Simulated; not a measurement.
# Geometry relaxation, with input and output: Sr3NbO2 (part 1 of 2)

The run: geometry relaxation of Sr3NbO2 (P4/mmm, 6 atoms in the cell). Method and program: DFT PBE, scalar-relativistic, plane waves, PAW, spin-polarised.

The structure was made by a generator, so it may or may not be a known phase.

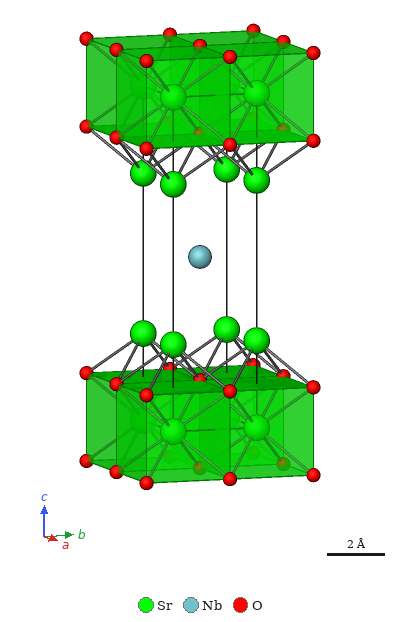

Figure 1. The starting structure (polyhedral view of the cell of the calculation, seen slightly off an axis; polyhedra are completed across the faces of the cell). An atom can appear more than once, as a periodic image.

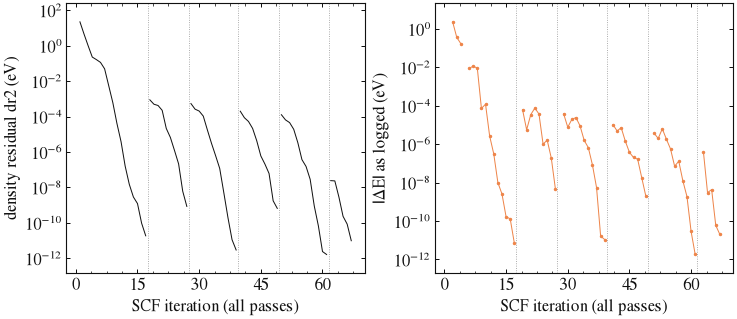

Figure 2. Convergence of the self-consistent field: density residual dr2 and size of the energy change against the SCF iteration. The dotted lines part the SCF passes of the relaxation: geometry steps, rejected trials and re-solves on a re-selected basis. The 6 passes take 6 to 17 iterations each, 67 in all.

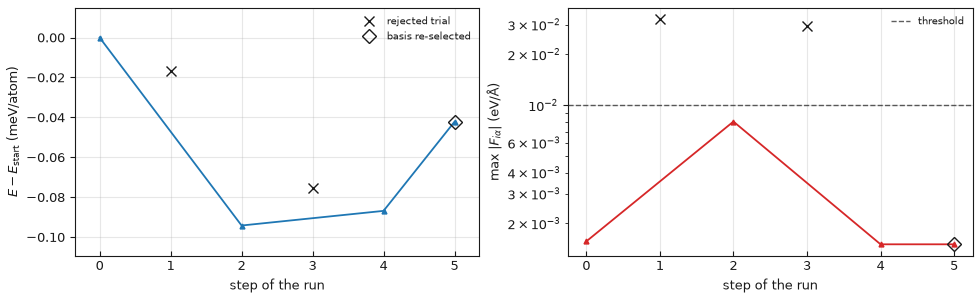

Figure 3. Progress of the relaxation, step by step (the first geometry is step 0 here and step 1 in the log). The atoms keep their places relative to the cell (all moves are under 0.005 Å). Cell: a = b 3.133 → 3.129 Å (−0.1 %), c 11.924 → 11.928 Å (0.0 %). Volume −0.2 %. The space group stays P4/mmm (No. 123). The energy falls by 0.1 meV per atom in 4 geometry steps. The largest force component goes from 0.0016 to 0.0015 eV/Å. The pressure goes from −0.14 to 0.00 GPa. The line search rejected the trial steps at points 1, 3 (counted from 0) and went back. A last SCF at the same geometry on a re-selected plane-wave basis shifts the energy by +0.0 meV per atom. (Atoms are counted from 1 in the order of the input.)

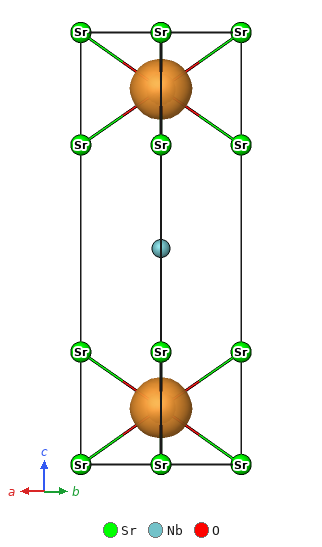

Figure 4. Isosurface of the electron localisation function at 0.75 (orange), seen along [110]. Only the valence region is drawn (cores and ρ < 0.01 e/Å³ removed). Sticks mark near contacts. The outline is the cell set on symmetry axes. Values along the shortest contacts: Sr–O (2.70 Å): the ELF is about 0.10 at the midpoint (a polar contact without a shared pair, in a metal). Nb–Nb (3.13 Å): the ELF is about 0.35 at the midpoint; no shared electron pair. In a PAW calculation such maps are meaningful between the atoms, not at the nuclei.

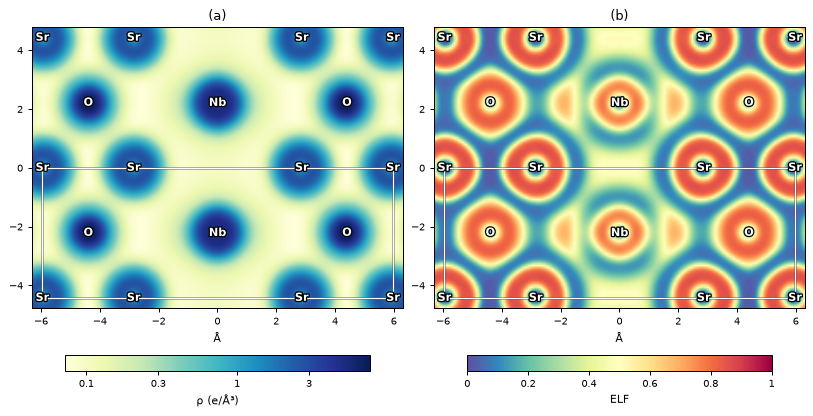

Figure 5. (a) valence pseudo-density; (b) ELF on the (11̄0) plane of the conventional cell. The section cuts through Sr, Nb and O sites. Sr–O (2.70 Å): ρ at the midpoint is about 0.19 e/Å³; the ELF is about 0.10 at the midpoint; a polar contact without a shared pair, in a metal. Away from the nuclei the density in this plane falls to 0.07 e/Å³ at its lowest. The strong features right at Sr and Nb lie inside the PAW spheres (semicore, d or f shells) and say nothing about bonding.

These pictures come from the run below.

Input file:
```yaml
crystal:
  lattice:
    - [3.1331138426, 0.0, 0.0]
    - [0.0, 3.1331138426, 0.0]
    - [0.0, 0.0, 11.9244736509]
  atoms:
    - { symbol: Sr, position: [0.0, 0.0, 0.0] }
    - { symbol: Sr, position: [0.0, 0.0, 0.7396019974] }
    - { symbol: Sr, position: [0.0, 0.0, 0.2603980026] }
    - { symbol: Nb, position: [0.5, 0.5, 0.5], spin: 0.15 }
    - { symbol: O, position: [0.5, 0.5, 0.8687287616] }
    - { symbol: O, position: [0.5, 0.5, 0.1312712384] }
basis:
  ecutwfc: 420
kpoints:
  mp_grid: { grid: [12, 12, 4] }
hamiltonian:
  xc: pbe
scf:
  occupations: { method: gaussian, width: 0.1 }
output:
  forces: true
  stress: true
  eigenvalues: true
  populations: true
  write_density: true
  write_potential: true
  elf: true
  volumetric_format: npy
magnetization:
  spin_polarized: true
relax:
  adjacent_minimum: "off"
  f_tol: 0.01
  max_steps: 80
  cell: { stress_tol: 0.05 }
```

Launched with:
```bash
dft run input.yaml --threads 1 --pin off --max-ram 2560MiB --backend cpu --events-out ev --progress --plain --runs-dir out
```

Log:
```
Engine: dft, x86_64-unknown-linux-gnu
Pseudopotentials: kind: paw
Pseudopotential: Sr, paw, valence charge 10, recommended cutoff 420 eV (normal), Sr.paw
Pseudopotential: Nb, paw, valence charge 13, recommended cutoff 420 eV (normal), Nb.paw
Pseudopotential: O, paw, valence charge 6, recommended cutoff 420 eV (normal), O.paw
Functional definition: PBE
  parameter kappa = 0.804
  parameter beta = 0.06672455060314922
  exchange = pbe_x(kappa = kappa, mu = beta*pi^2/3)
  correlation = pbe_c(beta = beta)
Crystal: 6 atoms, lattice volume = 117.055 Å³
Basis set: ecut = 420 eV, 2303 PW (Γ), exchange–correlation on 48×48×160 points (8 copies of the dense FFT grid, shifted against one another)
Bands: 34, of which v1, the nominal top of the filled ones, is band 28 counted from 1 (27 counted from 0)
Symmetry: 16 space group operations
Space group: P4/mmm (ITA 123), of the structure as read, at distance tolerance 4.9e-5 Å
Magnetic group: BNS 123.339 (UNI 999), of the structure as read, at distance tolerance 4.9e-5 Å
k-points: 84 of 576
Non-local potential: Sr, projectors of the file, l = 0: 3, l = 1: 2, l = 2: 2
Non-local potential: Nb, projectors of the file, l = 0: 3, l = 1: 2, l = 2: 2, l = 3: 1
Non-local potential: O, projectors of the file, l = 0: 2, l = 1: 2, l = 2: 1
PAW form: soft (Blöchl's): semilocal exchange-correlation on the pseudo side does not see the compensation charge
PAW one-centre angular grid: Sr, 110 points (default); XC on 64 Gauss nodes
PAW one-centre angular grid: Nb, 590 points (default); XC on 64 Gauss nodes
PAW one-centre angular grid: O, 110 points (default); XC on 64 Gauss nodes
Initial density: superposition of atomic densities (chi_scale 0.1, normalization cell, long waves of neutral atoms (reshape's long-wave potential 3.00 eV rms, cloud 2.61 Å wide))
Starting moments: Σ|m| = 0.15 μB on 1 of 6 sites
Initial wavefunctions: pseudopotential atomic-orbital guess
Functional: x = pbe(κ = 0.804, μ = 0.2195149727645171), c = pbe(β = 0.06672455060314922)
SCF iter   1: F=—  HF=-16324.523258 eV  |F-HF|=—  |Δ(HF+E_count)|=         —  Δρ=5.98e-2 (↑5.98e-2 ↓5.91e-2)  dr2=2.22e1  dr2_m=9.41e-4  M=0.094 μB ∫|m|=0.105 μB  β_m=0.30  ethr=3.10e-3  ⟨swp⟩=9.5  Hψ=32650  notcnv=0
Mixer restart at iter 1: flushing history
preconditioner: auto → Kerker (q_TF=auto, 2.406 Å⁻¹)  [metal: Δε(μ)=0.003 eV  Ē_g=12.346 eV  σ=0.100 eV  W_gap=0.02  n_scr=28 (ndim 8)  ℏωp=22.0 eV  f_vac=0.000  D(μ)=2.74/eV (n_scr^D=10)]
spin=Collinear: Kerker preconditioning applied to the charge; magnetization (m = ρ↑ − ρ↓) channel mixes plain (no charge-response kernel on spin).
SCF iter   2: F=—  HF=-16322.202836 eV  |F-HF|=—  |Δ(HF+E_count)|=    2.32e0  Δρ=2.13e-2 (↑2.13e-2 ↓2.05e-2)  dr2=4.49e0  dr2_m=4.39e-4  M=0.093 μB ∫|m|=0.103 μB  β_m=0.37  ethr=3.10e-3  ⟨swp⟩=3.1  Hψ=12211  notcnv=0  defer=193
SCF iter   3: F=—  HF=-16321.839679 eV  |F-HF|=—  |Δ(HF+E_count)|=   3.63e-1  Δρ=9.61e-3 (↑9.61e-3 ↓9.19e-3)  dr2=9.85e-1  dr2_m=1.28e-4  M=0.096 μB ∫|m|=0.102 μB  β_m=0.54  ethr=3.10e-3  ⟨swp⟩=3.2  Hψ=9675  notcnv=0  defer=206
SCF iter   4: F=—  HF=-16321.670500 eV  |F-HF|=—  |Δ(HF+E_count)|=   1.69e-1  Δρ=3.45e-3 (↑3.26e-3 ↓3.45e-3)  dr2=2.28e-1  dr2_m=6.65e-5  M=0.075 μB ∫|m|=0.080 μB  β_m=0.77  ethr=1.79e-3  ⟨swp⟩=4.1  Hψ=10244  notcnv=0  defer=206
SCF iter   5: F=—  HF=-16321.737688 eV  |F-HF|=—  |Δ(HF+E_count)|=         —  Δρ=1.76e-3 (↑1.59e-3 ↓1.76e-3)  dr2=1.64e-1  dr2_m=1.43e-4  M=0.030 μB ∫|m|=0.034 μB  β_m=0.77  ethr=4.14e-4  ⟨swp⟩=2.5  Hψ=8010  notcnv=0  defer=230
SCF iter   6: F=—  HF=-16321.728947 eV  |F-HF|=—  |Δ(HF+E_count)|=   8.74e-3  Δρ=1.52e-3 (↑1.48e-3 ↓1.52e-3)  dr2=1.14e-1  dr2_m=3.72e-5  M=0.016 μB ∫|m|=0.019 μB  β_m=0.36  ethr=2.98e-4  ⟨swp⟩=1.0  Hψ=5831  notcnv=0  defer=234
SCF iter   7: F=—  HF=-16321.717422 eV  |F-HF|=—  |Δ(HF+E_count)|=   1.15e-2  Δρ=9.05e-4 (↑9.05e-4 ↓8.60e-4)  dr2=4.95e-2  dr2_m=6.70e-6  M=0.006 μB ∫|m|=0.007 μB  β_m=0.42  ethr=2.08e-4  ⟨swp⟩=1.6  Hψ=6109  notcnv=0  defer=221
SCF iter   8: F=—  HF=-16321.708327 eV  |F-HF|=—  |Δ(HF+E_count)|=   9.10e-3  Δρ=7.31e-4 (↑6.85e-4 ↓7.31e-4)  dr2=5.49e-3  dr2_m=5.50e-6  M=-0.005 μB ∫|m|=0.006 μB  β_m=0.73  ethr=8.99e-5  ⟨swp⟩=2.6  Hψ=7882  notcnv=0  defer=201
SCF iter   9: F=—  HF=-16321.708400 eV  |F-HF|=—  |Δ(HF+E_count)|=   7.25e-5  Δρ=2.40e-4 (↑2.37e-4 ↓2.40e-4)  dr2=6.07e-4  dr2_m=9.40e-7  M=-0.003 μB ∫|m|=0.004 μB  β_m=0.86  ethr=9.99e-6  ⟨swp⟩=2.2  Hψ=8699  notcnv=0  defer=197
SCF iter  10: F=—  HF=-16321.708280 eV  |F-HF|=—  |Δ(HF+E_count)|=   1.20e-4  Δρ=6.82e-5 (↑6.62e-5 ↓6.82e-5)  dr2=4.05e-5  dr2_m=1.99e-7  M=-0.001 μB ∫|m|=0.002 μB  β_m=0.93  ethr=1.10e-6  ⟨swp⟩=2.1  Hψ=7523  notcnv=0  defer=197
SCF iter  11: F=—  HF=-16321.708283 eV  |F-HF|=—  |Δ(HF+E_count)|=   2.66e-6  Δρ=2.29e-5 (↑2.29e-5 ↓2.05e-5)  dr2=3.81e-6  dr2_m=9.23e-9  M=-0.000 μB ∫|m|=0.000 μB  β_m=0.97  ethr=7.36e-8  ⟨swp⟩=2.3  Hψ=8783  notcnv=0  defer=197
SCF iter  12: F=—  HF=-16321.708283 eV  |F-HF|=—  |Δ(HF+E_count)|=   3.13e-7  Δρ=5.00e-6 (↑5.00e-6 ↓4.35e-6)  dr2=1.59e-7  dr2_m=3.49e-9  M=-0.000 μB ∫|m|=0.000 μB  β_m=0.98  ethr=6.92e-9  ⟨swp⟩=2.2  Hψ=8005  notcnv=0  defer=197
SCF iter  13: F=—  HF=-16321.708283 eV  |F-HF|=—  |Δ(HF+E_count)|=   1.01e-8  Δρ=1.46e-6 (↑1.04e-6 ↓1.46e-6)  dr2=1.50e-8  dr2_m=7.03e-10  M=-0.000 μB ∫|m|=0.000 μB  β_m=0.99  ethr=2.89e-10  ⟨swp⟩=2.1  Hψ=7660  notcnv=0  defer=197
SCF iter  14: F=—  HF=-16321.708283 eV  |F-HF|=—  |Δ(HF+E_count)|=   2.56e-9  Δρ=7.62e-7 (↑7.31e-7 ↓7.62e-7)  dr2=2.88e-9  dr2_m=5.93e-11  M=-0.000 μB ∫|m|=0.000 μB  β_m=0.98  ethr=2.72e-11  ⟨swp⟩=2.2  Hψ=8336  notcnv=0  defer=197
iter 15 did not close the SCF: its close was put off until two iterations running show no level that it waits for move by more than its bar (scf_convergence_deferred on its scf_iter line)
SCF iter  15: F=-16321.708283 eV  HF=-16321.708283 eV  |F-HF|=1.04e-9  |Δ(HF+E_count)|=  1.67e-10  Δρ=3.98e-7 (↑3.98e-7 ↓3.73e-7)  dr2=1.22e-9  dr2_m=2.10e-12  M=-0.000 μB ∫|m|=0.000 μB  β_m=0.93  ethr=5.24e-12  ⟨swp⟩=14.6  Hψ=42610  notcnv=0
iter 16 did not close the SCF: its close was put off until two iterations running show no level that it waits for move by more than its bar (scf_convergence_deferred on its scf_iter line)
SCF iter  16: F=-16321.708283 eV  HF=-16321.708283 eV  |F-HF|=7.28e-11  |Δ(HF+E_count)|=  1.31e-10  Δρ=9.41e-8 (↑9.41e-8 ↓7.11e-8)  dr2=9.57e-11  dr2_m=6.53e-13  M=-0.000 μB ∫|m|=0.000 μB  β_m=0.97  ethr=2.22e-12  ⟨swp⟩=5.2  Hψ=28930  notcnv=0
SCF iter  17: F=-16321.708283 eV  HF=-16321.708283 eV  |F-HF|=1.64e-11  |Δ(HF+E_count)|=  7.28e-12  Δρ=3.80e-8 (↑2.80e-8 ↓3.80e-8)  dr2=1.85e-11  dr2_m=9.91e-14  M=-0.000 μB ∫|m|=0.000 μB  ethr=1.00e-12  ⟨swp⟩=5.0  Hψ=26269  notcnv=0
WARN: the starting moments were not kept: the SCF closed with an absolute magnetisation of 1.5e-6 μB, where they sum to 0.15 μB in size (1 site). That is at most 0.1 of that sum. Measured as dr2_m measures the in/out step, that magnetisation stands 2.9e-13 eV from none, at or under the dr2_threshold of 1.0e-7 eV: it is no larger than a step whose dr2_m would equal this threshold. The system may hold no moment; this SCF shows only that its start led to no more than that. To try another start: raise the starting moments (crystal.atoms[].spin, magnetization.per_species, magnetization.initial_magnetization, or on a non-collinear deck that types none of these the spinor_matrix: blocks that start its atoms; where the total moment is fixed, keep their sum and leave initial_magnetization as it is; typed ones take the place of any that the run laid by itself, positive ones on a crystal's lanthanoids without a Hubbard term where scf.initial_density.shell_occupations: [] is typed) or, if the notice of its spin-set hold's release reads "site moments contracting" or "site moments show no strong build", lengthen the hold (scf.mixing.spin_hold: { on: { confirm: 4 } }). Each may lead to a state that holds a moment. A second SCF, from the converged charge density, with the starting moments and any scf.initial_density.shell_occupations laid on it anew, would have followed, and was not run: the deck does not ask for one (magnetization.retry_lost_moments is false, the default). To let it run, set magnetization.retry_lost_moments: true and run the deck again, where that key's refused combinations let it; where memory then withholds it, that run's warning says so.
SCF 1 converged in 17 iterations: F = -16321.708283 eV  dr2 = 1.85e-11
  greatest PAW one-centre occupation: 0.998 electrons in one spin orbital (limit 2), on the Nb atom at site 3 (counted from 0), in its partial waves of l = 0
relax step   1: F+E_penalty+E_count = -16321.70828323 eV  Δ(F+E_penalty+E_count) = +0.000e0 eV  max|allowed force component| = 1.567e-3 eV/Å  Δτ_max = 0.0000 Å  P = -0.140 GPa  Ω = 117.055 Å³  (17 SCF iters, accepted)
Crystal: 6 atoms, lattice volume = 116.556 Å³
Initial density: handed on by an earlier stage of this run
Starting moments: Σ|m| = 0.15 μB on 1 of 6 sites; this step starts from the density that it was given
Initial wavefunctions: those handed on with the density
iter 1 solved again at ethr=1.58e-6 eV; its pass at ethr=3.10e-3 eV (dr2=8.68e-4 eV) is discarded
```

Timing: the PBE cell relaxation behind this (6 atoms in its input) took 12 min of wall time on one thread of Intel Xeon at 2.5 GHz (Skylake/Cascade Lake), with a peak memory of 0.77 GiB. The host was shared with other jobs. The program was a development build.
